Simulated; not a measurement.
CH3BF2: geometry relaxation

The run: geometry relaxation of CH3BF2. Method and program: RKS PBE0-D4/def2-TZVP.

Figures and captions count atoms from 1; the log counts them from 0 in places.

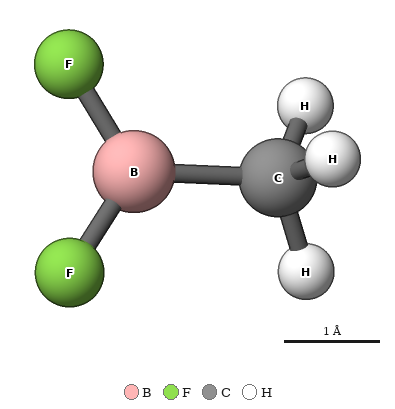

The starting structure (ball-and-stick view, seen at a tilt).

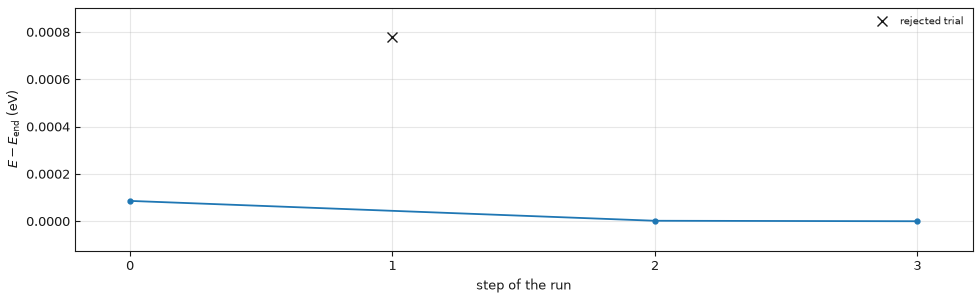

Progress of the relaxation, step by step (the first geometry is step 0 here and step 1 in the log). After 3 geometry steps the energy has fallen by next to nothing (0.0 eV). The largest force component goes from 0.036 to 0.0047 eV/Å. The line search rejected the trial step at point 1 (counted from 0) and went back. The atoms keep their places after the best rigid fit (all moves are under 0.005 Å).

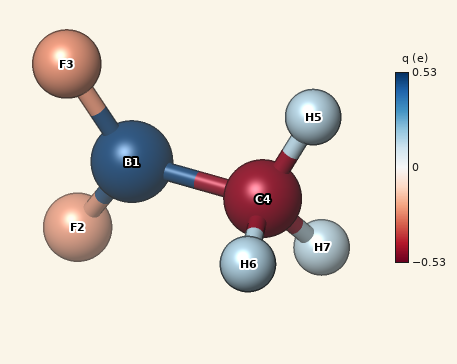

Mulliken charges, as the colour of each atom (ball-and-stick view, seen at a tilt; atoms are numbered from 1 in the order of the input; Mulliken charges depend strongly on the basis). By element: B +0.50, F −0.24, C −0.47 and H +0.15 e.

These pictures come from the run below.

The input:
```yaml
crystal:
  periodic: [false, false, false]
  atoms:
    - {symbol: B, position_ang: [-0.560080, -0.701294, 0.180696]}
    - {symbol: F, position_ang: [-0.152563, -1.826922, -0.382914]}
    - {symbol: F, position_ang: [-1.831974, -0.390127, -0.009650]}
    - {symbol: C, position_ang: [0.384742, 0.178222, 1.047173]}
    - {symbol: H, position_ang: [0.091332, 1.228615, 1.034212]}
    - {symbol: H, position_ang: [0.323834, -0.158322, 2.088629]}
    - {symbol: H, position_ang: [1.427296, 0.082313, 0.741556]}
basis:
  gaussian: {orbitals: def2-TZVP}
hamiltonian: {xc: pbe0, dispersion: d4}
relax: {f_tol: 0.005, max_steps: 200}
```

Command:
```bash
dft run in.yaml --threads 4 --pin off --events-out ev --progress --plain --max-ram 9574MiB
```

Output:
```
Functional definition: PBE0
  name "PBE0"
  cite "Adamo & Barone, J. Chem. Phys. 110, 6158 (1999) doi:10.1063/1.478522"
  cite "Perdew, Burke & Ernzerhof, Phys. Rev. Lett. 77, 3865 (1996) doi:10.1103/PhysRevLett.77.3865"
  parent pbe
  parameter a = 0.25
  parameter kappa = 0.804
  parameter beta = 0.06672455060314922
  exchange = (1 - a)*pbe_x(kappa = kappa, mu = beta*pi^2/3) + a*exact_x
  correlation = pbe_c(beta = beta)
793 factors; their error is unknown
mean field evaluation 1: about -7189.6039 eV, gradient 5.6e1 eV
mean field evaluation 2: about -7188.6504 eV, gradient 6.0e1 eV
mean field evaluation 4: about -7195.2475 eV, gradient 2.2e0 eV
mean field evaluation 8: about -7195.2550 eV, gradient 4.0e-2 eV
mean field evaluation 16: about -7195.2731 eV, gradient 2.2e-5 eV
mean field -7195.27308374 eV, -264.4214086961 hartree, gradient 2.2e-5 eV, S^2 0.000000; 0 other end points of the search recorded, 0 dependent functions left out
the calculation of the forces begins
reference -7195.27311065 eV, -264.4214096852 hartree; 16, 16 occupied and 126, 126 virtual orbitals, 793 factors
relax step   1: F+E_penalty+E_count = -7195.34024481 eV  Δ(F+E_penalty+E_count) = +0.000e0 eV  max|allowed force component| = 3.644e-2 eV/Å  Δτ_max = 0.0000 Å  (26 SCF iters, accepted)
these checks for a lower state are left out or cut short: starts, cluster_reference, orbital_swaps, neighbouring_geometries, increment
793 factors; their error is unknown
mean field -7195.27239310 eV, -264.4213833156 hartree, gradient 1.8e-5 eV, S^2 0.000000; 0 other end points of the search recorded, 0 dependent functions left out
the calculation of the forces begins
reference -7195.27242002 eV, -264.4213843051 hartree; 16, 16 occupied and 126, 126 virtual orbitals, 793 factors
relax step   2: F+E_penalty+E_count = -7195.33955182 eV  Δ(F+E_penalty+E_count) = +6.930e-4 eV  max|allowed force component| = 1.332e-1 eV/Å  Δτ_max = 0.0109 Å  (30 SCF iters, rejected (line search))
these checks for a lower state are left out or cut short: starts, cluster_reference, orbital_swaps, neighbouring_geometries, increment
793 factors; their error is unknown
mean field -7195.27316813 eV, -264.4214117974 hartree, gradient 1.8e-5 eV, S^2 0.000000; 0 other end points of the search recorded, 0 dependent functions left out
the calculation of the forces begins
reference -7195.27319505 eV, -264.4214127866 hartree; 16, 16 occupied and 126, 126 virtual orbitals, 793 factors
relax step   3: F+E_penalty+E_count = -7195.34032897 eV  Δ(F+E_penalty+E_count) = -8.416e-5 eV  max|allowed force component| = 7.342e-3 eV/Å  Δτ_max = 0.0026 Å  (30 SCF iters, accepted)
these checks for a lower state are left out or cut short: starts, cluster_reference, orbital_swaps, neighbouring_geometries, increment
793 factors; their error is unknown
mean field evaluation 32: about -7195.2564 eV, gradient 2.7e-1 eV
mean field -7195.27317012 eV, -264.4214118705 hartree, gradient 1.8e-5 eV, S^2 0.000000; 0 other end points of the search recorded, 0 dependent functions left out
the calculation of the forces begins
reference -7195.27319703 eV, -264.4214128596 hartree; 16, 16 occupied and 126, 126 virtual orbitals, 793 factors
relax step   4: F+E_penalty+E_count = -7195.34033145 eV  Δ(F+E_penalty+E_count) = -2.480e-6 eV  max|allowed force component| = 4.696e-3 eV/Å  Δτ_max = 0.0003 Å  (30 SCF iters, accepted)
793 factors; their error is unknown
mean field -7195.27317012 eV, -264.4214118705 hartree, gradient 1.8e-5 eV, S^2 0.000000; 1 other end points of the search recorded, 0 dependent functions left out
the calculation of the forces begins
reference -7195.27319703 eV, -264.4214128596 hartree; 16, 16 occupied and 126, 126 virtual orbitals, 793 factors
Total energy: -7195.34035837 eV, -264.4238809933 hartree
Atom 0 at    -0.560840    -0.702715     0.182739 Å, force    -0.004486    -0.004569    -0.003366 eV/Å
Atom 1 at    -0.152292    -1.826367    -0.383757 Å, force     0.000271     0.003297     0.002656 eV/Å
Atom 2 at    -1.831684    -0.389581    -0.010507 Å, force     0.003670     0.000331     0.001842 eV/Å
Atom 3 at     0.384710     0.178216     1.047046 Å, force     0.000919     0.002279    -0.004696 eV/Å
Atom 4 at     0.091303     1.228578     1.034099 Å, force     0.000509    -0.000464     0.001479 eV/Å
Atom 5 at     0.324153    -0.157957     2.088637 Å, force    -0.000730    -0.000980     0.000477 eV/Å
Atom 6 at     1.427236     0.082312     0.741446 Å, force    -0.000154     0.000104     0.001609 eV/Å
Dipole moment:     0.210699     0.194424     0.200236 e Å
```

Trajectory as extended XYZ (Å, eV, eV/Å), 4 frames, from step=1 to step=4:
```
7
Properties=species:S:1:pos:R:3:forces:R:3 step=1 energy=-7195.34025
B    -0.5601   -0.7013    0.1807   -0.0230  -0.0364   0.0350
F    -0.1526   -1.8269   -0.3829    0.0037   0.0160  -0.0074
F    -1.8320   -0.3901   -0.0097    0.0128   0.0080  -0.0095
C     0.3847    0.1782    1.0472    0.0065   0.0134  -0.0223
H     0.0913    1.2286    1.0342    0.0038   0.0006   0.0040
H     0.3238   -0.1583    2.0886   -0.0048  -0.0044  -0.0044
H     1.4273    0.0823    0.7416    0.0010   0.0029   0.0046
7
Properties=species:S:1:pos:R:3:forces:R:3 step=2 energy=-7195.33955 accepted=F
B    -0.5630   -0.7070    0.1895    0.0326   0.0725  -0.1332
F    -0.1513   -1.8244   -0.3872   -0.0136  -0.0177   0.0439
F    -1.8308   -0.3875   -0.0140   -0.0045  -0.0256   0.0418
C     0.3844    0.1777    1.0479   -0.0141  -0.0267   0.0393
H     0.0904    1.2279    1.0328   -0.0059  -0.0053  -0.0011
H     0.3264   -0.1558    2.0905    0.0101   0.0090   0.0107
H     1.4264    0.0816    0.7402   -0.0046  -0.0063  -0.0014
7
Properties=species:S:1:pos:R:3:forces:R:3 step=3 energy=-7195.34033
B    -0.5608   -0.7027    0.1828   -0.0070  -0.0073  -0.0043
F    -0.1523   -1.8263   -0.3839   -0.0001   0.0056   0.0038
F    -1.8317   -0.3896   -0.0106    0.0061   0.0002   0.0023
C     0.3847    0.1782    1.0472    0.0012   0.0030  -0.0062
H     0.0912    1.2285    1.0340    0.0009  -0.0006   0.0021
H     0.3243   -0.1578    2.0888   -0.0010  -0.0012   0.0000
H     1.4272    0.0822    0.7413   -0.0002   0.0004   0.0023
7
Properties=species:S:1:pos:R:3:forces:R:3 step=4 energy=-7195.34033
B    -0.5608   -0.7027    0.1827   -0.0045  -0.0046  -0.0034
F    -0.1523   -1.8264   -0.3838    0.0003   0.0033   0.0027
F    -1.8317   -0.3896   -0.0105    0.0037   0.0003   0.0018
C     0.3847    0.1782    1.0470    0.0009   0.0023  -0.0047
H     0.0913    1.2286    1.0341    0.0005  -0.0005   0.0015
H     0.3242   -0.1580    2.0886   -0.0007  -0.0010   0.0005
H     1.4272    0.0823    0.7414   -0.0002   0.0001   0.0016
```

Summary:

```csv
quantity,value
outcome,converged
total energy,−7195.3404 eV
mean-field energy,−7195.2732 eV
dispersion energy,−0.0672 eV
SCF solution under orbital rotations,stable
largest force (length of the vector) at the end,0.007 eV/Å
dipole moment,1.68 D
hardware,"4 threads of Arm Neoverse N1, 23 GiB of memory available, shared host"
wall time,9 s (CPU time 32 s)
peak memory,0.41 GiB
```
